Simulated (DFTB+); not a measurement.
# C4H8OS (ethyl thioacetate) at DFTB2

What is the electronic atomisation energy of C4H8OS (ethyl thioacetate) at DFTB2? 

The results are computed with DFTB+ 25.1.

2 further runs of the same task are left out: 2 set aside as unsound or not needed.

**Measured values to compare with.**

CRC Handbook of Chemistry and Physics quotes, for the gas at 298.15 K: atomisation enthalpy 5365.79 kJ/mol.

The results are compared with them further down.

### Step 1. Starting point

C4H8OS has 14 atoms, charge 0, and is taken as a singlet. As SMILES, `CCSC(C)=O`. Geometry: relaxed at PBE0-D4/def2-TZVP. This is one conformer, not always the lowest.

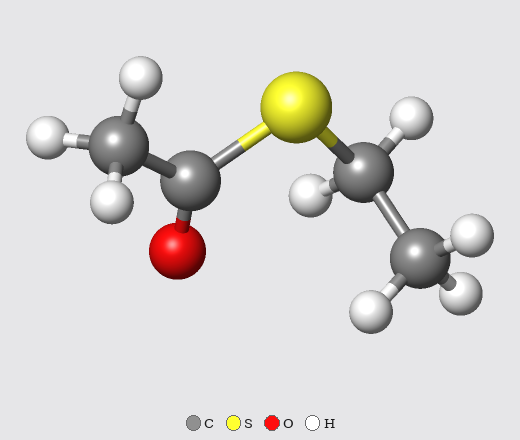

Viewed from a chosen angle; carbon grey, sulfur yellow, oxygen red, hydrogen white.

### Step 2. Energy and gradient at DFTB2

Input file start.gen:

```
14 C
C S O H
   1  1     -1.731090     -1.355780     -0.286560
   2  1     -0.416140     -1.488180      0.454160
   3  2      0.146810      0.056630      1.195280
   4  1      0.929100      0.805240     -0.204820
   5  1      1.484960      2.170660      0.087110
   6  3      1.007220      0.274410     -1.281510
   7  4     -1.633720     -0.656740     -1.117860
   8  4     -2.524580     -1.001430      0.374100
   9  4     -2.032230     -2.325260     -0.692790
  10  4      0.381590     -1.819770     -0.212680
  11  4     -0.488050     -2.195470      1.282920
  12  4      1.391290      2.444090      1.137930
  13  4      0.949830      2.899810     -0.525390
  14  4      2.535020      2.191800     -0.209900
```

Input file dftb_in.hsd:

```
# DFTB2 energy and gradient
Geometry = GenFormat {
  <<< "start.gen"
}

Hamiltonian = DFTB {
  SCC = Yes
  SlaterKosterFiles = Type2FileNames {
    Prefix = "slakos/"
    Separator = ""
    Suffix = ".spl"
    LowerCaseTypeName = Yes
  }
  MaxAngularMomentum = {
    C = "p"
    S = "d"
    O = "p"
    H = "s"
  }
  SCCTolerance = 1e-08
  MaxSCCIterations = 300
  Filling = Fermi {
    Temperature [Kelvin] = 300
  }
  SpinPolarisation = Colinear {
    UnpairedElectrons = 0
  }
  SpinConstants = {
    ShellResolvedSpin = No
    C = -0.023
    S = -0.016
    O = -0.028
    H = -0.072
  }
}

Analysis = {
  PrintForces = Yes
}

Options = {
  WriteResultsTag = Yes
}

InputVersion = 25.1
```

On the command line:

```bash
$ dftb+ > run.log
```

What it wrote:

```text
|  DFTB+ development version (commit: a23bfb2)

Reading input file 'dftb_in.hsd'
Parser version: 14

--------------------------------------------------------------------------------
Reading SK-files:
./slakos/cc.spl
./slakos/cs.spl
./slakos/co.spl
./slakos/ch.spl
./slakos/ss.spl
./slakos/so.spl
./slakos/sh.spl
./slakos/oo.spl
./slakos/oh.spl
./slakos/hh.spl
Done.

Processed input in HSD format written to 'dftb_pin.hsd'

[... 52 lines left out ...]
 iSCC Total electronic   Diff electronic      SCC error
[... 6 lines left out ...]
Total Energy:                      -15.6521726091 H         -425.9173 eV
Extrapolated to 0K:                -15.6521726091 H         -425.9173 eV
Total Mermin free energy:          -15.6521726091 H         -425.9173 eV
Force related energy:              -15.6521726091 H         -425.9173 eV

--------------------------------------------------------------------------------
--------------------------------------------------------------------------------
SCC                                    +       0.02 ( 85.7%)       0.04 ( 90.5%)
--------------------------------------------------------------------------------
Missing                                +       0.00 ( 14.3%)       0.00 (  9.5%)
Total                                  =       0.03 (100.0%)       0.04 (100.0%)
--------------------------------------------------------------------------------
```

detailed.out:

```text
Fermi distribution function

Calculation with static geometry

********************************************************************************
 iSCC Total electronic   Diff electronic      SCC error
   15   -0.15950095E+02   -0.70699002E-12    0.77552222E-08
********************************************************************************

 Total charge:     0.00000000

 Atomic gross charges (e)
 Atom           Charge
    1      -0.17634832
    2      -0.03454452
    3      -0.17788622
    4       0.38256279
    5      -0.23896467
    6      -0.34373777
    7       0.07259428
    8       0.06409012
    9       0.06073684
   10       0.07513253
   11       0.06003990
   12       0.07887400
   13       0.08875897
   14       0.08869207

[... 166 lines left out ...]
Band energy:                        -7.6666215642 H         -208.6194 eV
[... 16 lines left out ...]
Total Electronic energy:           -15.9500947518 H         -434.0242 eV
[... 1 line left out ...]
Total energy:                      -15.6521726091 H         -425.9173 eV
[... 2 lines left out ...]
Force related energy:              -15.6521726091 H         -425.9173 eV
[... 1 line left out ...]
Non-constrained calculation

SCC converged

Total Forces
    1      0.007998960526     -0.001402068599      0.004223809572
    2     -0.009272000534     -0.000957481816     -0.000377006479
    3     -0.007421939095      0.001534601041      0.016589531190
[... 10 lines of this table left out ...]
   14      0.003981659170      0.002399436486      0.000470433692

Maximal derivative component:        0.165895E-01 au

Dipole moment:   -0.07121111    0.18589533    0.28317773 au
Dipole moment:   -0.18100060    0.47249885    0.71976604 Debye
```

It took 0.14 s on 1 thread of AMD EPYC 7R43 (Zen 3), shared host.

### Step 3. The C atom: the energy at DFTB2

Input file geo.xyz:

```xyz
1

C      0.000000     0.000000     0.000000
```

Input file dftb_in.hsd:

```
Geometry = xyzFormat {
  <<< "geo.xyz"
}

Hamiltonian = DFTB {
  SCC = Yes
  SlaterKosterFiles = Type2FileNames {
    Prefix = "slakos/"
    Separator = ""
    Suffix = ".spl"
    LowerCaseTypeName = Yes
  }
  MaxAngularMomentum {
    C = "p"
  }
  Charge = 0
  SCCTolerance = 1e-08
  MaxSCCIterations = 300
  Filling = Fermi {
    Temperature [K] = 300
  }
  SpinPolarisation = Colinear {
    UnpairedElectrons = 2
  }
  SpinConstants {
    ShellResolvedSpin = No
    C = -0.023
  }
}

Options {
  WriteResultsTag = Yes
}

ParserOptions {
  ParserVersion = 14
}
```

On the command line:

```bash
$ dftb+ > dftb.out
```

What it wrote:

```text
|  DFTB+ development version (commit: a23bfb2)

Reading input file 'dftb_in.hsd'
Parser version: 14

--------------------------------------------------------------------------------
Reading SK-files:
./slakos/cc.spl
Done.

Processed input in HSD format written to 'dftb_pin.hsd'

Starting initialization...
--------------------------------------------------------------------------------
OpenMP threads:              1
Chosen random seed:          1190625696
Current stacksize:           unlimited
Mode:                        Static calculation
Self consistent charges:     Yes
SCC-tolerance:                 0.100000E-07
Max. scc iterations:                    300
Shell resolved Hubbard:      No
Spin polarisation:           Yes
Nr. of up electrons:             3.000000
Nr. of down electrons:           1.000000
Periodic boundaries:         No
Electronic solver:           Relatively robust
Mixer:                       Broyden mixer
Mixing parameter:                  0.200000
Nr. of chrg. vec. in memory:            300
Max. SCC-cycles:                        300
Electronic temperature:              0.950045E-03 H      0.258520E-01 eV
Initial charges:             Set automatically (system chrg:   0.000E+00)
Included shells:             C:  s, p
Spin coupling constants:     C   1(s)-1(s):  -0.230000E-01
                             C   1(s)-2(p):  -0.230000E-01
                             C   2(p)-1(s):  -0.230000E-01
                             C   2(p)-2(p):  -0.230000E-01
Extra options:
                             Mulliken analysis

--------------------------------------------------------------------------------

***  Geometry step: 0

 iSCC Total electronic   Diff electronic      SCC error
    1   -0.14444937E+01    0.00000000E+00    0.50000000E+00
    2   -0.14444937E+01   -0.14444937E+01    0.00000000E+00

Total Energy:                       -1.4444936600 H          -39.3067 eV
Extrapolated to 0K:                 -1.4454007353 H          -39.3314 eV
Total Mermin free energy:           -1.4463078106 H          -39.3560 eV
Force related energy:               -1.4463078106 H          -39.3560 eV

--------------------------------------------------------------------------------
--------------------------------------------------------------------------------
--------------------------------------------------------------------------------
Missing                                +       0.00 (100.0%)       0.00 (100.0%)
Total                                  =       0.00 (100.0%)       0.00 (100.0%)
--------------------------------------------------------------------------------
```

detailed.out:

```text
Fermi distribution function

Calculation with static geometry

********************************************************************************
 iSCC Total electronic   Diff electronic      SCC error
    2   -0.14444937E+01   -0.14444937E+01    0.00000000E+00
********************************************************************************

 Total charge:     0.00000000

 Atomic gross charges (e)
 Atom           Charge
    1       0.00000000

Nr. of electrons (up):      3.00000000
Atom populations (up)
 Atom       Population
    1       3.00000000

l-shell populations (up)
 Atom Sh.   l       Population
    1   1   0       1.00000000
    1   2   1       2.00000000

[... 26 lines left out ...]
Band energy:                        -1.0316019400 H          -28.0713 eV
[... 7 lines left out ...]
Band energy:                        -0.4588917200 H          -12.4871 eV
[... 5 lines left out ...]
Energy H0:                          -1.3984936600 H          -38.0549 eV
Energy SCC:                          0.0000000000 H            0.0000 eV
Energy SPIN:                        -0.0460000000 H           -1.2517 eV
Total Electronic energy:            -1.4444936600 H          -39.3067 eV
Repulsive energy:                    0.0000000000 H            0.0000 eV
Total energy:                       -1.4444936600 H          -39.3067 eV
Extrapolated to 0:                  -1.4454007353 H          -39.3314 eV
Total Mermin free energy:           -1.4463078106 H          -39.3560 eV
Force related energy:               -1.4463078106 H          -39.3560 eV

Non-constrained calculation

SCC converged

Dipole moment:    0.00000000    0.00000000    0.00000000 au
Dipole moment:    0.00000000    0.00000000    0.00000000 Debye
```

It wrote band.out:

```text
 KPT            1  SPIN            1  KWEIGHT    1.0000000000000000     
     1    -14.9905  1.00000
     2     -6.5404  0.66667
     3     -6.5404  0.66667
     4     -6.5404  0.66667

 KPT            1  SPIN            2  KWEIGHT    1.0000000000000000     
     1    -12.4871  1.00000
     2     -4.0369  0.00000
     3     -4.0369  0.00000
     4     -4.0369  0.00000
```

Run time: 0.06 s. Hardware: 1 thread of AMD EPYC 7R43 (Zen 3), shared host.

### Step 4. The H atom: the energy at DFTB2

Input file dftb_in.hsd:

```
Geometry = GenFormat {
  1 C
  H
     1  1      0.000000      0.000000      0.000000
}

Hamiltonian = DFTB {
  SCC = Yes
  SlaterKosterFiles = Type2FileNames {
    Prefix = "slakos/"
    Separator = ""
    Suffix = ".spl"
    LowerCaseTypeName = Yes
  }
  MaxAngularMomentum {
    H = "s"
  }
  SCCTolerance = 1e-08
  MaxSCCIterations = 300
  Filling = Fermi {
    Temperature [Kelvin] = 300
  }
  SpinPolarisation = Colinear {
    UnpairedElectrons = 1
  }
  SpinConstants {
    ShellResolvedSpin = No
    H = -0.072
  }
}

Options {
  WriteResultsTag = Yes
}

ParserOptions {
  ParserVersion = 14
}
```

Run the same way, it converges to -0.27460 Eh (log not shown).

### Step 5. The O atom: the energy at DFTB2

Input file mol.xyz:

```xyz
1

O      0.000000     0.000000     0.000000
```

Input file dftb_in.hsd:

```
Geometry = xyzFormat {
  <<< "mol.xyz"
}
Hamiltonian = DFTB {
  SCC = Yes
  SlaterKosterFiles = Type2FileNames {
    Prefix = "slakos/"
    Separator = ""
    Suffix = ".spl"
    LowerCaseTypeName = Yes
  }
  MaxAngularMomentum {
    O = "p"
  }
  SCCTolerance = 1e-08
  MaxSCCIterations = 300
  Filling = Fermi {
    Temperature [K] = 300
  }
  SpinPolarisation = Colinear {
    UnpairedElectrons = 2
  }
  SpinConstants {
    ShellResolvedSpin = No
    O = -0.028
  }
}
Options {
  WriteResultsTag = Yes
}
ParserOptions {
  ParserVersion = 14
}
```

On the command line:

```bash
$ dftb+ > dftb.out
```

What it wrote:

```text
|  DFTB+ development version (commit: a23bfb2)

Reading input file 'dftb_in.hsd'
Parser version: 14

--------------------------------------------------------------------------------
Reading SK-files:
./slakos/oo.spl
Done.

Processed input in HSD format written to 'dftb_pin.hsd'

Starting initialization...
--------------------------------------------------------------------------------
OpenMP threads:              1
Chosen random seed:          1190625838
Current stacksize:           unlimited
Mode:                        Static calculation
Self consistent charges:     Yes
SCC-tolerance:                 0.100000E-07
Max. scc iterations:                    300
Shell resolved Hubbard:      No
Spin polarisation:           Yes
Nr. of up electrons:             4.000000
Nr. of down electrons:           2.000000
Periodic boundaries:         No
Electronic solver:           Relatively robust
Mixer:                       Broyden mixer
Mixing parameter:                  0.200000
Nr. of chrg. vec. in memory:            300
Max. SCC-cycles:                        300
Electronic temperature:              0.950045E-03 H      0.258520E-01 eV
[... 1 set-up line as earlier in the session ...]
Included shells:             O:  s, p
Spin coupling constants:     O   1(s)-1(s):  -0.280000E-01
                             O   1(s)-2(p):  -0.280000E-01
                             O   2(p)-1(s):  -0.280000E-01
                             O   2(p)-2(p):  -0.280000E-01
Extra options:
                             Mulliken analysis

--------------------------------------------------------------------------------

***  Geometry step: 0

 iSCC Total electronic   Diff electronic      SCC error
    1   -0.31421916E+01    0.00000000E+00    0.33333333E+00
    2   -0.31421916E+01   -0.31421916E+01    0.00000000E+00

Total Energy:                       -3.1421916000 H          -85.5034 eV
Extrapolated to 0K:                 -3.1430986753 H          -85.5281 eV
Total Mermin free energy:           -3.1440057506 H          -85.5527 eV
Force related energy:               -3.1440057506 H          -85.5527 eV

--------------------------------------------------------------------------------
--------------------------------------------------------------------------------
--------------------------------------------------------------------------------
Missing                                +       0.00 (100.0%)       0.00 (100.0%)
Total                                  =       0.00 (100.0%)       0.00 (100.0%)
--------------------------------------------------------------------------------
```

detailed.out:

```text
Fermi distribution function

Calculation with static geometry

********************************************************************************
 iSCC Total electronic   Diff electronic      SCC error
    2   -0.31421916E+01   -0.31421916E+01    0.00000000E+00
********************************************************************************

 Total charge:    -0.00000000

 Atomic gross charges (e)
 Atom           Charge
    1      -0.00000000

Nr. of electrons (up):      4.00000000
Atom populations (up)
 Atom       Population
    1       4.00000000

l-shell populations (up)
 Atom Sh.   l       Population
    1   1   0       1.00000000
    1   2   1       3.00000000

[... 26 lines left out ...]
Band energy:                        -2.0992274700 H          -57.1229 eV
[... 7 lines left out ...]
Band energy:                        -1.0989641300 H          -29.9043 eV
[... 5 lines left out ...]
Energy H0:                          -3.0861916000 H          -83.9795 eV
Energy SCC:                          0.0000000000 H            0.0000 eV
Energy SPIN:                        -0.0560000000 H           -1.5238 eV
Total Electronic energy:            -3.1421916000 H          -85.5034 eV
Repulsive energy:                    0.0000000000 H            0.0000 eV
Total energy:                       -3.1421916000 H          -85.5034 eV
Extrapolated to 0:                  -3.1430986753 H          -85.5281 eV
Total Mermin free energy:           -3.1440057506 H          -85.5527 eV
Force related energy:               -3.1440057506 H          -85.5527 eV

Non-constrained calculation

SCC converged

Dipole moment:    0.00000000    0.00000000    0.00000000 au
Dipole moment:    0.00000000    0.00000000    0.00000000 Debye
```

It wrote band.out:

```text
 KPT            1  SPIN            1  KWEIGHT    1.0000000000000000     
     1    -25.4381  1.00000
     2    -10.5616  1.00000
     3    -10.5616  1.00000
     4    -10.5616  1.00000

 KPT            1  SPIN            2  KWEIGHT    1.0000000000000000     
     1    -22.3904  1.00000
     2     -7.5139  0.33333
     3     -7.5139  0.33333
     4     -7.5139  0.33333
```

It took 0.06 s on 1 thread of AMD EPYC 7R43 (Zen 3), shared host.

(Part 1 of 2 ends here.)
